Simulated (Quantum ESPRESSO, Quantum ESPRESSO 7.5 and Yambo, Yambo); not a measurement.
## Excitons of CaF2 (Fluorite): kernels and approximations

Wanted: excitons and ε₂ of CaF2 (Fluorite), with cost.

Calculated with Quantum ESPRESSO 7.5 and Yambo 5.3.0; PBE and many-body steps on it, plane waves.

## (1) Set-up

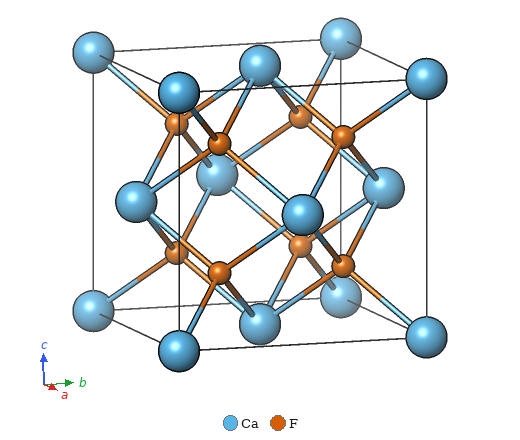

The starting structure, seen slightly off an axis (calcium blue, fluorine orange). This picture shows the conventional cell, with its axes. Some periodic images of atoms are drawn too.

The cell and positions come from the Crystallography Open Database and are kept as given unless a step says otherwise.

## (2) Empty states on the mesh, 6×6×6 mesh, 181 bands

This step: Quantum ESPRESSO 7.5; DFT, PBE, plane waves, norm-conserving pseudopotentials.

The sums over transitions need many empty states on a uniform mesh; this step solves for them.

The input, pw.in:

```
&control
  calculation = 'nscf'
  prefix = 'x'
  outdir = 'o'
  pseudo_dir = 'pseudo'
/
&system
  ibrav = 0
  nat = 3
  ntyp = 2
  ecutwfc = 72.0
  nbnd = 181
  force_symmorphic = .true.
/
&electrons
  conv_thr = 1e-9
  electron_maxstep = 80
  diago_full_acc = .true.
  diago_thr_init = 5e-6
/
ATOMIC_SPECIES
  Ca 40.078 Ca.upf
  F 18.998 F.upf
CELL_PARAMETERS angstrom
  0.0000000000 2.7310000000 2.7310000000
  2.7310000000 0.0000000000 2.7310000000
  2.7310000000 2.7310000000 -0.0000000000
ATOMIC_POSITIONS crystal
  Ca 0.0000000000 0.0000000000 0.0000000000
  F 0.2500000000 0.2500000000 0.2500000000
  F 0.7500000000 0.7500000000 0.7500000000
K_POINTS automatic
  6 6 6 0 0 0
```

The run is started by

```
$ OMP_NUM_THREADS=1 mpirun -n 4 pw.x -nk 4 -in pw.in > pw.out
```

What it wrote:

```text
Program PWSCF v.7.5 starts

     This program is part of the open-source Quantum ESPRESSO suite
     for quantum simulation of materials; please cite
         "P. Giannozzi et al., J. Phys.:Condens. Matter 21 395502 (2009);
         "P. Giannozzi et al., J. Phys.:Condens. Matter 29 465901 (2017);
         "P. Giannozzi et al., J. Chem. Phys. 152 154105 (2020);
     in publications or presentations arising from this work. More details at

     Atomic positions and unit cell read from directory:
     o/x.save/

     Message from routine setup:
[...]
73.7421  75.6251  77.3438  77.3438  78.7429  78.7429  78.8901  78.8901
     [... 11 further rows ...]
   142.2927 142.2927 143.8722 144.2510 144.2510 144.6958 145.0186 145.0186
   146.1089 146.1089 146.2576 148.1791 148.8001

          k =-0.3536-0.3536 0.3536 (  2824 PWs)   bands (ev):

     [... further k-points ...]

     highest occupied, lowest unoccupied level (ev):     3.3957   10.7279

     XML data file, pseudopotentials, collected wavefunctions

=------------------------------------------------------------------------------=
   JOB DONE.
=------------------------------------------------------------------------------=
```

The job ended after 18 s (4 MPI ranks of Arm Neoverse V2, shared host; peak memory 0.37 GiB).

This step gave:

```
gap                                                           : 7.332 eV
k of the valence top                                          : 0, -0.5, -0.5
k of the conduction bottom                                    : 0, 0, 0
least direct gap                                              : 7.585 eV
k points computed                                             : 16
lowest point of the top converged band, above the valence top : 141.6351 eV
```

On this mesh the gap is 7.332 eV.

The density comes from a self-consistent run that is not shown.

## (3) Conversion and set-up

This step: Yambo 5.3.0; conversion and set-up on PBE, plane waves, norm-conserving pseudopotentials.

The states are converted to the many-body program's format and the q mesh is built.

The run is started by

```
$ (cd o/x.save; p2y > p2y.log; mv SAVE ../..); yambo > setup.log
```

What it wrote:

```text
 Yambo, version 5.3.0

 [02] CORE Variables Setup
 =========================

  [02.01] Unit cells
  ==================

  Cell kind             :  FCC
  Atoms in the cell     :  Ca  F
  number of Ca atoms    :  1
  number of F  atoms    :  2

  List of atomic masses
  Mass of Ca    :  40.07800
  Mass of F     :  18.99800

  List of atomic coordinates    : [cc]
  Ca1       :  0.000000  0.000000  0.000000  order 1
  F1       :  2.580421  2.580421  2.580421  order 2
  F2       :  7.741263  7.741263  7.741263  order 3

  Alat factors          :  5.160842  5.160842  5.160842 [a.u.]
[...]
Q [ 1]         [rlu]:  0.000000  0.000000  0.000000
 Q [ 2]         [rlu]:  0.65164E-17  0.65164E-17  0.16667
 Q [ 3]         [rlu]:  0.13033E-16  0.13033E-16  0.33333
[...]
Q [ 8]         [rlu]: -0.91463E-17  0.16667     -0.33333
 Q [ 9]         [rlu]: -0.13033E-16  0.16667     -0.16667
 Q [10]         [rlu]:  0.22864E-17  0.33333      0.33333
     [... 4 further rows ...]
 Q [15]         [rlu]:  0.166667  0.333333 -0.333333
 Q [16]         [rlu]:  0.166667 -0.500000 -0.333333

  [03.01] X indexes
  =================

   [03.01.01] Sigma indexes
   ========================

 [06] Game Over & Game summary
```

## (4) Screening and self-energy, 6×6×6 mesh, 181 bands, screening to 210.9 eV

Now the one-shot GW correction: screening in the RPA, then the self-energy of the levels asked for.

This step: G0W0 on PBE, plane waves, norm-conserving pseudopotentials.

The input, gw1.in:

```
HF_and_locXC
gw0
dyson
ppa
em1d
rim_cut
RandQpts= 1000000
RandGvec= 1 RL
EXXRLvcs= 72 Ry
VXCRLvcs= 288 Ry
Chimod= "HARTREE"
% BndsRnXp
 1 | 181 |
%
NGsBlkXp= 15.5 Ry
% LongDrXp
 1 | 1 | 1 |
%
% GbndRnge
 1 | 181 |
%
DysSolver= "n"
ExtendOut
PPAPntXp= 27.21138 eV
% QPkrange
 13 | 13 | 11 | 14 |
 1 | 1 | 11 | 14 |
%
```

The run is started by

```
$ OMP_NUM_THREADS=1 mpirun -n 4 yambo -F gw1.in -J gw1 -C gw1 > gw1.log
```

What it wrote:

```text
 Yambo, version 5.3.0

 [02] CORE Variables Setup
 =========================

  [... cell, symmetries and grids as in the set-up ...]

  [02.05] Energies & Occupations
  ==============================

  [X] === General ===
  [X] Electronic Temperature                        :  0.000000  0.000000 [eV K]
  [X] Bosonic    Temperature                        :  0.000000  0.000000 [eV K]
  [X] Finite Temperature mode                       : no
  [X] El. density                                   :  0.58914E+24 [cm-3]
[...]
QP @ state[ 1 ] b range                          :  11  14
   QP @ state[ 2 ] K range                          :  13  13
   QP @ state[ 2 ] b range                          :  11  14
   GF energies kind                                 : Perdew, Burke & Ernzerhof(X)+Perdew, Burke & Ernzerhof(C)
   GF WF`s kind                                     : Perdew, Burke & Ernzerhof(X)+Perdew, Burke & Ernzerhof(C)
   Xs energies kind                                 : Perdew, Burke & Ernzerhof(X)+Perdew, Burke & Ernzerhof(C)
   Xs WF`s kind                                     : Perdew, Burke & Ernzerhof(X)+Perdew, Burke & Ernzerhof(C)

 [11] Game Over & Game summary
```

This step gave:

* G0W0 gap on the points computed: 10.35 eV
* starting gap on the mesh: 7.332 eV
* k of the valence top: 0, -0.5, -0.5
* k of the conduction bottom: 0, 0, 0
* least direct G0W0 gap on the computed points: 10.67 eV

The gap on the mesh goes from 7.33 eV to 10.35 eV, a correction of +3.02 eV.

The gap opens by 3.022 eV; the next steps shift the empty bands rigidly by 3.089 eV, the correction at the start's least direct gap.

## (5) Excitons

Light makes an electron and a hole together. The Bethe-Salpeter equation adds their screened attraction and their exchange, in a window of bands around the gap.

This step: Bethe-Salpeter equation on PBE with a scissors shift, plane waves, norm-conserving pseudopotentials.

The input, bse3.in:

```
optics
bss
bse
em1s
dipoles
rim_cut
RandQpts= 1000000
RandGvec= 1 RL
Chimod= "HARTREE"
BSKmod= "SEX"
BSEmod= "resonant"
BSSmod= "d"
BSENGexx= 30 Ry
BSENGBlk= 6 Ry
% BSEQptR
 1 | 1 |
%
% BSEBands
 8 | 17 |
%
% BEnRange
 0 | 16 | eV
%
% BDmRange
 0.1 | 0.1 | eV
%
BEnSteps= 161
% BLongDir
 1 | 0 | 0 |
%
% BndsRnXs
 1 | 90 |
%
NGsBlkXs= 6 Ry
% LongDrXs
 1 | 1 | 1 |
%
% KfnQP_E
 3.089 | 1.0 | 1.0 |
%
WRbsWF
```

The run is started by

```
$ OMP_NUM_THREADS=1 mpirun -n 4 yambo -F bse3.in -J bse3 -C bse3 > bse3.log
```

What it wrote:

```text
 Yambo, version 5.3.0

 [02] CORE Variables Setup
 =========================

  [... cell, symmetries and grids as in the set-up ...]

  [02.05] Energies & Occupations
  ==============================

  [X] === General ===
  [X] Electronic Temperature                        :  0.000000  0.000000 [eV K]
  [X] Bosonic    Temperature                        :  0.000000  0.000000 [eV K]
  [X] Finite Temperature mode                       : no
  [X] El. density                                   :  0.58914E+24 [cm-3]
  [X] Fermi Level                                   :  3.395697 [eV]

  [X] === Gaps and Widths ===
  [X] Conduction Band Min                           :  7.332238 [eV]
  [X] Valence Band Max                              :  0.000000 [eV]
  [X] Filled Bands                                  :  12
  [X] Empty Bands                                   :   13  181
  [X] Direct Gap                                    :  7.584991 [eV]
  [X] Direct Gap localized at k                     :  1
  [X] Indirect Gap                                  :  7.332238 [eV]
  [X] Indirect Gap between kpts                     :  13   1
  [X] Last valence band width                       :  0.829785 [eV]
  [X] 1st conduction band width                     :  2.070350 [eV]

 [03] Transferred momenta grid and indexing
 ==========================================

 [BZ sampling] Q-grid is User defined and/or read from the database

 IBZ Q-points                                      :  16
 BZ  Q-points                                      :  216

 K/Q-points units:
 rlu = crystal or reduced units; cc = cartesian coordinates; iku = interal k-units

 Q [ 1]         [rlu]:  0.000000  0.000000  0.000000
 Q [ 2]         [rlu]:  0.65164E-17  0.65164E-17  0.16667
 Q [ 3]         [rlu]:  0.13033E-16  0.13033E-16  0.33333
 Q [ 4]         [rlu]: -0.91463E-17 -0.91463E-17 -0.50000
 Q [ 5]         [rlu]: -0.10256E-16  0.16667      0.16667
 Q [ 6]         [rlu]: -0.16281E-16  0.16667      0.33333
 Q [ 7]         [rlu]:  0.35831E-16  0.16667      0.50000
 Q [ 8]         [rlu]: -0.91463E-17  0.16667     -0.33333
 Q [ 9]         [rlu]: -0.13033E-16  0.16667     -0.16667
 Q [10]         [rlu]:  0.22864E-17  0.33333      0.33333
     [... 4 further rows ...]
 Q [15]         [rlu]:  0.166667  0.333333 -0.333333
 Q [16]         [rlu]:  0.166667 -0.500000 -0.333333

  [03.01] X + BSE indexes
  =======================

   [03.01.01] Sigma indexes
   ========================

 [04] Coloumb potential Random Integration (RIM)
 ===============================================

  [04.01] RIM initialization
  ==========================

  * Diagonal components only detected *

  8 x (sBL volume)        :  0.033418 [a.u.]
  sBZ random points       :  1000000
  Points outside the sBZ  :   7968281
  RL volume               :  0.902294 [a.u.]
  Integrated volume       :  0.905885 [a.u.]

  [04.02] RIM integrals
  =====================

  Gamma point sphere radius             :  0.058427 [a.u.]
  Points outside the sphere             :   800476
  [Int_sBZ(q=0) 1/q^2]*(Vol_sBZ)^(-1/3) =:  7.776341
                                 should be <:  7.795600

  Summary of Coulomb integrals for non-metallic bands |Q|[au] RIM/Bare

  Q [1] 0.100000E-4 0.997530 * Q [2] 0.175727 1.067779
  Q [5] 0.202912 1.066842 * Q [9] 0.286961 1.030576
  Q [6] 0.336492 1.022482 * Q [3] 0.351454 1.020007
  Q [10] 0.405824 1.016898 * Q [8] 0.442237 1.015050
  Q [14] 0.453725 1.013869 * Q [7] 0.497031 1.011980
  Q [11] 0.527181 1.011262 * Q [4] 0.527181 1.011769
  Q [12] 0.573922 1.010572 * Q [15] 0.600222 1.010060
  Q [13] 0.608736 1.009835 * Q [16] 0.641665 1.009137

 [WARNING] [BS] User bands 8-17 break level degeneracy

 [05] External/Internal QP corrections
 =====================================

 [QP_apply] Action to be applied: USER defined scissor

  [05.01]  QP corrections report
  ==============================

  [K+QP] === General ===
  [K+QP] Electronic Temperature                     :  0.000000  0.000000 [eV K]
[...]
[K+QP] Filled Bands                               :  12
  [K+QP] Empty Bands                                :   13  181
  [K+QP] Direct Gap                                 :  10.67399 [eV]
  [K+QP] Direct Gap localized at k                  :  1
  [K+QP] Indirect Gap                               :  10.42124 [eV]
  [K+QP] Indirect Gap between kpts                  :  13   1
  [K+QP] Last valence band width                    :  0.829785 [eV]
  [K+QP] 1st conduction band width                  :  2.070350 [eV]

  [coarse-grid] Minimum Bare Gap        [ev]:  7.332238
  [coarse-grid] Minimum Gap Correction  [ev]:  3.089000

  Eqp @ K [ 1]
  -36.03117 -19.85520 -19.08481 -16.96212 -16.96212 -16.96212  -2.09024  -2.09024
   -2.09024  -0.25275  -0.25275  -0.25275  10.42124  12.27901  12.27901  14.32058
   14.32058  14.32058  20.07466  20.07466  20.07466  25.98528  26.73278  26.73278
  Eqp @ K [ 2]
  -36.02296 -19.92101 -19.15738 -16.97251 -16.97251 -16.84154  -1.97010  -1.97010
   -1.87655  -0.54879  -0.37483  -0.37483  11.09108  12.33344  12.33344  14.08536
   14.25326  14.25326  18.94930  20.65170  20.65170  25.92837  25.92837  26.84357
  Eqp @ K [ 3]
[...]
Eqp @ K [ 4]
[...]
Eqp @ K [ 5]
[...]
Eqp @ K [ 6]
[...]
Eqp @ K [ 7]
[...]
Eqp @ K [ 8]
[...]
Eqp @ K [ 9]
[...]
-1.63739  -0.35827  -0.35827   0.00000  11.23366  12.63034  13.18661  13.96706
     [... 5 further rows ...]
   -1.34312  -0.70598  -0.30149  -0.06050  11.46030  12.80801  12.95286  13.37971
   13.98196  17.64990  17.70961  18.91092  19.74707  23.27645  24.96649  25.44882

 [06] Dipoles
 ============

  [06.01] Setup: observables and procedures
  =========================================

  [WARNING] [r,Vnl^pseudo] included in position and velocity dipoles.

  [WARNING] In case H contains other non local terms, these are neglected

 [07] Static Dielectric Matrix
 =============================

 [WR./bse3//ndb.em1s]------------------------------------------------------------
  Brillouin Zone Q/K grids (IBZ/BZ)                :   16  216   16  216
  RL vectors                                       :   3695 [WF]
  Coulomb cutoff potential                         : none
  Electronic Temperature                           :  0.000000 [K]
  Bosonic    Temperature                           :  0.000000 [K]
  Static diel. fun.  energies                      : Perdew, Burke & Ernzerhof(X)+Perdew, Burke & Ernzerhof(C)
  wavefunctions                                    : Perdew, Burke & Ernzerhof(X)+Perdew, Burke & Ernzerhof(C)
  Global Gauge                                     : length
  X matrix size                                    :   89
  X band range                                     :    1   90
  X e/h energy range                               : -1.000000 -1.000000 [eV]
  X Time ordering                                  : T
  X Hxc Kernel                                     : HARTREE
  X Drude frequency                                :  0.000000  0.000000
  X poles                                          :  100.0000 [o/o]
  RL vectors in the sum                            :   3695
  [r,Vnl] included                                 : yes
  Field direction                                  :  0.577350E-5  0.577350E-5  0.577350E-5
  BZ energy Double Grid                            : no
  BZ energy DbGd points                            : 0
  BZ Q point size factor                           : -1.000000
  X Optical Averaged directions                    : none

 [08] Bethe Salpeter Equation driver
 ===================================

  [08.01] Bethe Salpeter Equation @q1
  ===================================

   [08.01.01] Transition pre-analysis @q1
   ======================================

   [08.01.02] Transition Groups build-up @q1
   =========================================

   [BSK] Transition groups (total):   32
   [BSK] Size (resonant):   5400
   [BSK]         (total):   5400
   [BSK] N. of matrices :  1

   [08.01.03] Loading Dipoles @q1
   ==============================

   [08.01.04] Independent Particles properties @q1
   ===============================================

   ==========================================================

   [BSE] Exchange components :   821
   [BSE] Correlation components :    89   459

    [08.01.05.01] Screened interaction header I/O
    =============================================

    [08.01.05.02] Main kernel loop
    ==============================

    [08.01.05.03] Wave-Function Phases
    ==================================

    [BSE] WF phases found       :  65.70312 [o/o]

   [08.01.06] BSE solver(s) @q1
   ============================

   [08.01.07] Diago Solver @q1
   ===========================

 [11] Game Over & Game summary
```

Numbers from this step:

```yaml
transitions_in_the_window: 5400
direct_gap_of_the_transition_levels: 10.67 eV
lowest_state: 9.414 eV
first_strong_exciton_over_a_fiftieth_of_the_strongest_listed: 9.502 eV
binding_of_the_lowest_state_below_the_direct_gap: 1.260 eV
coulomb_term_of_one_mesh_cell: 0.9010 eV
```

The binding is 1.4 times the screened Coulomb term of one mesh cell (0.90 eV), so it is not shown settled.

The lowest state lies at 9.414 eV, 1.260 eV under the direct gap.

Lines within 3 meV are set at the lowest of them, and the highest group, which the list may cut short, is left out; lines within 3 meV are set at the lowest of them, and the highest group, which the list may cut short, is left out. Exciton lines, with heights relative to the strongest:

```csv
position (eV),lines merged,"strength, relative"
9.414,2,0.0
9.465,3,0.0
9.501,3,90
9.577,1,0.0
9.581,2,0.0
10.018,1,0.0
10.098,3,0.0
10.117,3,14
10.204,3,100
```

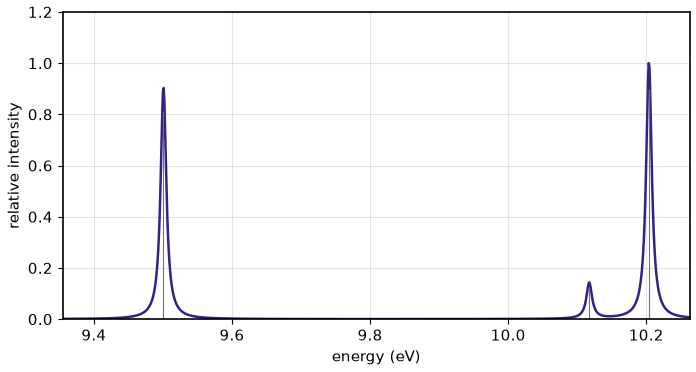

The exciton spectrum, broadened with Lorentzians of width 0.0099 eV; bars mark the lines.

The ε₂ has structure finer than the step of the table below, so its rows give means over 1 eV, whole bins alone (the curve runs from 0 to 16 eV). Peaks (eV: height): BSE 9.5: 6.53, 10.2: 7.99, 10.7: 4.35, 11.6: 2.87; no electron-hole interaction 11.5: 1.31, 13.0: 5.06, 13.5: 4.40.

Field along x; broadening 0.1 eV; transition window only. Limits: finite bands, cutoff and mesh; exciton not shown settled in the k mesh. The ε₂ by photon energy; means over each step:

```csv
photon energy (eV),BSE,no electron-hole interaction
1,0.00356,0.00210
2,0.00445,0.00249
3,0.00572,0.00299
4,0.00765,0.00366
5,0.0108,0.00460
6,0.0165,0.00595
7,0.0287,0.00803
8,0.0667,0.0115
9,1.03,0.0182
10,3.41,0.0403
11,3.02,0.304
12,1.70,0.745
13,0.756,3.50
14,0.220,3.37
15,0.0533,1.80
```

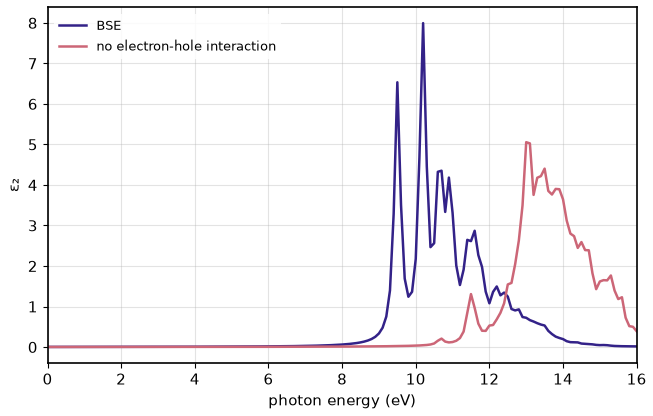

ε₂ against photon energy.

The program warns that the window of bands cuts a degenerate level, which breaks the symmetry of states and spectrum.

(Part 1 of 3 ends here.)

[Paths, hosts, dates, memory and timing lines, banners, echoed tables and standing remarks are left out of the program output.]

[Logs are printed without paths, hosts, clocks, repeated set-up lines and the standing remarks that a program may print on its own settings, such as how far it seeks lower states.]

[Runs of the session that timed out or met a known fault of the program may be left out.]

[Hosts, paths, dates, database ids (printed as entryN), source tags and the programs' standing remarks are cut or masked in the printed files.]
